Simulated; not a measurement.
# Quasi-harmonic thermodynamics of CaS (Oldhamite, Fm-3m), part 2 of 4

How much does CaS (Oldhamite) expand with temperature?

Experimental results on record:
- heat capacity C_P per formula unit 47.4 J/mol/K near room temperature (given in “High-Throughput Prediction of Finite-Temperature Properties using the Quasi-Harmonic Approximation”, 2016, arXiv:1603.06924)

DFT LDA, scalar-relativistic, plane waves, PAW.

So far. Step 2 (A first coarse run): The start is under -3.8 GPa at this level and looks like an insulator or semiconductor on this mesh. Step 4 (Relaxing to small residual forces and stress): The residual pressure is 0.0097 GPa, small enough for phonons.

The database entry behind the starting cell differs from later determinations by our own check (0.1 to 0.3 % short, probably kX units), so it need not match the best structure at ambient conditions.

## (5) The quasi-harmonic study, cutoff 487.2 eV, k-mesh 8×8×8

Thermal expansion follows from how the free energy of the vibrations (and of the electrons in a metal) changes with strain, so the program makes strained cells, their phonons and a fit in one run.

input.yaml

```yaml
crystal:
  lattice:
    - [0.0, 2.7818840128, 2.7818840128]
    - [2.7818840128, 0.0, 2.7818840128]
    - [2.7818840128, 2.7818840128, 0.0]
  atoms:
    - { symbol: Ca, position: [0.0, 0.0, 0.0] }
    - { symbol: S, position: [0.5, 0.5, 0.5] }
kpoints:
  mp_grid: { grid: [8, 8, 8] }
hamiltonian:
  xc: lda
scf:
  occupations: { method: fixed }
output:
  eigenvalues: true
phonons:
  method: dfpt
  qmesh: [2, 2, 2]
  temperatures: { t_max: 800.0, t_step: 50 }
  thermal_expansion: {}
```

The run is started by

```
$ dft run input.yaml --threads 4 --pin off --max-ram 16384MiB --backend cpu --events-out ev --progress --plain --runs-dir out
```

Numbers of over 12 decimals in the logs are rounded to 6 here.

The log of the run:

```text
[...]
Crystal: 2 atoms, lattice volume = 43.057 Å³
Basis set: ecut = 487.2 eV, 1067 PW (Γ), exchange–correlation on 60×60×60 points (8 copies of the dense FFT grid, shifted against one another)
Bands: 12, of which v1, the nominal top of the filled ones, is band 8 counted from 1 (7 counted from 0)
Symmetry: 48 space group operations
[...]
k-points: 29 of 512
[...]
SCF iter   1: F=—  HF=-2646.705306 eV  |F-HF|=—  |Δ(HF+E_count)|=         —  Δρ=5.90e-3  dr2=1.41e-2  ethr=1.77e-3  ⟨swp⟩=4.2  Hψ=1976  notcnv=0  defer=17
[...]
SCF iter   8: F=-2646.700707 eV  HF=-2646.700707 eV  |F-HF|=9.09e-13  |Δ(HF+E_count)|=  2.73e-12  Δρ=8.38e-8  dr2=1.98e-12  ethr=1.00e-12  ⟨swp⟩=6.4  Hψ=1930  notcnv=0
SCF 1 converged in 8 iterations: F = -2646.700707 eV  dr2 = 1.98e-12
[...]
relax step   1: F+E_penalty+E_count = -2646.70070721 eV  Δ(F+E_penalty+E_count) = +0.000e0 eV  max|allowed force component| = 4.240e-30 eV/Å  Δτ_max = 0.0000 Å  (8 SCF iters, accepted)
SCF converged after 8 iterations
Free energy (F): -2646.700707 eV
[...]
Internal energy: -2646.700707 eV  (E = F + TS)
E sigma→0 (E₀):  -2646.700707 eV
Fermi energy:    6.494350 eV
[...]
--- Stress (GPa, compression-positive) ---
        0.008660      -0.000000       0.000000
       -0.000000       0.008660       0.000000
       -0.000000       0.000000       0.008660
  P = ⅓ Tr σ = 0.0087 GPa (0.087 kbar)
--- Band table (eV; the first three rows and the last of 29) ---
  k-point 0: bands = [... 4 lower, -5.0496, 6.4943, 6.4943, 6.4943, 10.4319, 10.4319, 10.4319, 10.8220]
  k-point 1: bands = [... 4 lower, -4.9182, 5.7594, 6.2236, 6.2236, 10.4743, 10.6855, 10.6855, 11.5989]
  k-point 2: bands = [... 4 lower, -4.5838, 4.4761, 5.7074, 5.7074, 10.6234, 11.3253, 11.3253, 12.7441]
  k-point 28: bands = [... 4 lower, -4.1785, 4.5383, 4.5383, 4.7537, 11.2028, 11.2028, 12.5164, 13.0700]
── thermal expansion: 3 new cells, 3 in all ──
thermal expansion: relaxation of cell 2
thermal expansion: relaxation of cell 3
── thermal expansion: 2 new cells, 5 in all ──
thermal expansion: relaxation of cell 4
thermal expansion: lower-state search of cell 4
thermal expansion: phonons of cell 4
thermal expansion: relaxation of cell 5
thermal expansion: phonons of cell 5
── thermal expansion: 5 new cells, 10 in all ──
thermal expansion: relaxation of cell 6
thermal expansion: relaxation of cell 7
thermal expansion: relaxation of cell 8
thermal expansion: relaxation of cell 9
thermal expansion: relaxation of cell 10
thermal expansion: phonons of cell 6
thermal expansion: phonons of cell 7
WARN: thermal expansion: narrow_supercell: the supercell is narrow for a crystal that has a band gap and may be polar, so the expansion can be far off: type phonons.supercell or phonons.qmesh [3, 3, 3] or more in a new run
--- Relaxed structure (1 steps of the walk, 1 accepted, 0 SCFs on fresh bases) ---
  F+E_penalty+E_count = -2646.70070721 eV   max|allowed force component| = 4.240e-30 eV/Å
  atoms:
    - { symbol: Ca, position: [0.0, 0.0, 0.0] }
    - { symbol: S, position: [0.5, 0.5, 0.5] }
--- Thermal expansion: 10 cells in 3 rounds, 0 GPa ---
  no lower state was reached at cell 4
  without vibrations: a 3.93435, b 3.93435, c 3.93435 Å, V 43.0629 Å³, B 67.61 GPa
  at 0 K: a 3.94289, b 3.94289, c 3.94289 Å, V 43.3440 Å³, B 66.39 GPa
  zero-point expansion: a +0.217, b +0.217, c +0.217, V +0.653 %
      T/K        a/Å        b/Å        c/Å       V/Å³ | expansion of a, b, c, V (1e-6/K)   | that of V in the mean from 25 °C | C_P, C_V (J/mol K of the cell) | B_T, B_S (GPa)
     0.00    3.94289    3.94289    3.94289    43.3440 |    0.00    0.00    0.00    0.00 |   24.40 |     0.000     0.000 |    66.39    66.39
   100.00    3.94379    3.94379    3.94379    43.3736 |    6.71    6.71    6.71   20.12 |   33.29 |    25.766    25.697 |    66.02    66.20
   200.00    3.94761    3.94761    3.94761    43.4999 |   11.66   11.66   11.66   34.98 |   37.73 |    41.858    41.442 |    64.88    65.53
   298.15    3.95250    3.95250    3.95250    43.6616 |   13.31   13.31   13.31   39.94 |       - |    46.634    45.839 |    63.62    64.72
   350.00    3.95528    3.95528    3.95528    43.7539 |   13.82   13.82   13.82   41.46 |   40.78 |    47.915    46.917 |    62.93    64.27
   450.00    3.96090    3.96090    3.96090    43.9407 |   14.54   14.54   14.54   43.63 |   42.10 |    49.476    48.081 |    61.57    63.36
   550.00    3.96678    3.96678    3.96678    44.1367 |   15.12   15.12   15.12   45.36 |   43.21 |    50.493    48.683 |    60.18    62.42
   650.00    3.97289    3.97289    3.97289    44.3409 |   15.65   15.65   15.65   46.95 |   44.22 |    51.280    49.032 |    58.76    61.45
   750.00    3.97922    3.97922    3.97922    44.5531 |   16.17   16.17   16.17   48.52 |   45.19 |    51.966    49.252 |    57.30    60.46
   800.00    3.98246    3.98246    3.98246    44.6622 |   16.44   16.44   16.44   49.32 |   45.67 |    52.292    49.332 |    56.56    59.95
  the static fit leaves 0.000 meV an atom of the energies and, of the stresses, 0.000 GPa of each cell's largest along a strain (root mean squares over the cells), whose Pulay part it has at -0.007 GPa
  vibrations' free energy: its fit passes through its cells
  the electrons' free energy at temperature is not in it: every band gap is over 0.83 eV
  free energies summed between the sampled wave vectors
  estimated error of the fitted expansion in any direction: up to 0.026e-6/K, at 800 K, with few degrees of freedom (an estimate, not a bound: it was exceeded on models of known expansion)
  by sums over the sampled wave vectors an expansion of the volume parts by up to 1.50e-6/K
  by a static energy of one degree less an expansion of the volume parts by up to 0.05e-6/K
  band gaps on the cells' k-points are 1.887 to 2.158 eV
  narrow_supercell: the supercell is narrow for a crystal that has a band gap and may be polar, so the expansion can be far off: type phonons.supercell or phonons.qmesh [3, 3, 3] or more in a new run
```

Elapsed: 71 s, on 4 threads of Arm Neoverse V1, shared host; peak memory 0.6 GiB; 4.2 min of CPU time.

Numbers from this step:

* pressure: 0.008660 GPa
* volume expansion coefficient at 298 K: 39.94 1e-6/K
* C_P at 298 K: 23.32 J/mol-atom/K
* entropy at 298 K: 27.55 J/mol-atom/K
* isothermal bulk modulus at 298 K: 63.62 GPa
* Grüneisen parameter at 298 K: 1.458
* volume at 298 K: 21.83 Å³/atom
* principal linear expansion coefficients at 298 K: 13.31, 13.31, 13.31 1e-6/K

Strained cells of the study; zero-point energy where phonons were solved; the pressures are stresses at a fixed cutoff and can carry an offset from the finite basis. Expansion cells, by row:

```csv
cell,|a| (Å),|b| (Å),|c| (Å),V (Å³/atom),E - E_lowest (meV/atom),"pressure, compression positive (GPa)",gap (eV),zero-point energy (meV/atom)
1,3.934,3.934,3.934,21.53,0,0.002,1.973,-
2,3.966,3.966,3.966,22.05,2.524,-1.536,2.038,-
3,3.903,3.903,3.903,21.02,2.669,1.701,1.904,-
4,3.935,3.935,3.935,21.54,0,-0.021,1.974,38.63
5,3.954,3.954,3.954,21.86,1.034,-1,2.015,37.76
6,3.977,3.977,3.977,22.24,4.703,-2.063,2.061,36.74
7,3.999,3.999,3.999,22.61,10.41,-2.983,2.101,35.8
8,3.896,3.896,3.896,20.9,4.099,2.13,1.887,-
9,3.915,3.915,3.915,21.22,1,1.022,1.932,-
10,4.031,4.031,4.031,23.15,22.75,-4.227,2.158,-
```

Quasi-harmonic; a, b, c are the run's own cell vectors. Expansion, by row:

```csv
T (K),a (Å),b (Å),c (Å),alpha (deg),beta (deg),gamma (deg),cell volume (Å³/cell),alpha_a (1e-6/K),alpha_b (1e-6/K),alpha_c (1e-6/K),alpha_V (1e-6/K),C_P (J/mol-atom/K),C_V (J/mol-atom/K),S (J/mol-atom/K),B_T (GPa),B_S (GPa),Grueneisen,extrapolation,fit error (1e-6/K)
0,3.943,3.943,3.943,60,60,60,43.34,0,0,0,0,0,0,0,66.39,66.39,-,0,0
50,3.943,3.943,3.943,60,60,60,43.35,1.57,1.57,1.57,4.72,3.641,3.64,1.165,66.36,66.37,1.122,0,0
100,3.944,3.944,3.944,60,60,60,43.37,6.71,6.71,6.71,20.12,12.88,12.85,6.664,66.02,66.2,1.35,0,0
150,3.945,3.945,3.945,60,60,60,43.43,9.94,9.94,9.94,29.83,18.22,18.11,13.02,65.49,65.9,1.411,0,0
200,3.948,3.948,3.948,60,60,60,43.5,11.66,11.66,11.66,34.98,20.93,20.72,18.68,64.88,65.53,1.435,0,0.01
250,3.95,3.95,3.95,60,60,60,43.58,12.67,12.67,12.67,38.01,22.43,22.12,23.52,64.25,65.13,1.448,0,0.01
298.1,3.953,3.953,3.953,60,60,60,43.66,13.31,13.31,13.31,39.94,23.32,22.92,27.55,63.62,64.72,1.457,0,0.01
300,3.953,3.953,3.953,60,60,60,43.66,13.33,13.33,13.33,40,23.34,22.94,27.7,63.59,64.71,1.458,0,0.01
350,3.955,3.955,3.955,60,60,60,43.75,13.82,13.82,13.82,41.46,23.96,23.46,31.34,62.93,64.27,1.465,0,0.01
400,3.958,3.958,3.958,60,60,60,43.85,14.21,14.21,14.21,42.63,24.4,23.8,34.57,62.26,63.82,1.472,0,0.01
450,3.961,3.961,3.961,60,60,60,43.94,14.54,14.54,14.54,43.63,24.74,24.04,37.47,61.57,63.36,1.478,0,0.01
500,3.964,3.964,3.964,60,60,60,44.04,14.84,14.84,14.84,44.52,25.01,24.21,40.09,60.88,62.89,1.484,0,0.01
550,3.967,3.967,3.967,60,60,60,44.14,15.12,15.12,15.12,45.36,25.25,24.34,42.48,60.18,62.42,1.49,0,0.01
600,3.97,3.97,3.97,60,60,60,44.24,15.39,15.39,15.39,46.16,25.45,24.44,44.69,59.47,61.94,1.496,0,0.01
650,3.973,3.973,3.973,60,60,60,44.34,15.65,15.65,15.65,46.95,25.64,24.52,46.73,58.76,61.45,1.502,0,0.01
700,3.976,3.976,3.976,60,60,60,44.45,15.91,15.91,15.91,47.73,25.82,24.58,48.64,58.03,60.96,1.508,0,0.01
750,3.979,3.979,3.979,60,60,60,44.55,16.17,16.17,16.17,48.52,25.98,24.63,50.43,57.3,60.46,1.514,0,0.02
800,3.982,3.982,3.982,60,60,60,44.66,16.44,16.44,16.44,49.32,26.15,24.67,52.11,56.56,59.95,1.521,0,0.03
```

Expansion coefficient against temperature; values in 1e-6/K:

```csv
temperature (K),volume,principal 1
0,0,0
50,4.72,1.57
100,20.1,6.71
150,29.8,9.94
200,35.0,11.7
250,38.0,12.7
298,39.9,13.3
300,40,13.3
350,41.5,13.8
400,42.6,14.2
450,43.6,14.5
500,44.5,14.8
550,45.4,15.1
600,46.2,15.4
650,47.0,15.7
700,47.7,15.9
750,48.5,16.2
800,49.3,16.4
```

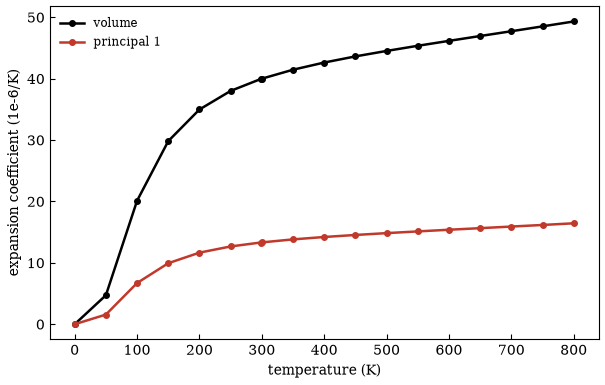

Expansion coefficient, plotted against temperature.

At 298 K the volume expansion is 39.9 × 10⁻⁶/K and B_T is 63.6 GPa. The log warns that this q-mesh is too narrow, so the figure can be far off. The program raised the cutoff to 487.2 eV by itself: with no cutoff typed, the study takes about 1.16 times the default for its relaxations and scales it with the volume for the phonons.

(Part 2 of 4 ends here.)

[Logs are printed without paths, hosts, clocks, repeated set-up lines and the standing remarks that a program may print on its own settings, such as how far it seeks lower states.]

[Hosts, paths, dates, database ids (printed as entryN), source tags and the programs' standing remarks are cut or masked in the printed files.]

[A step with changed settings may run another functional than the one named; its input shows which.]
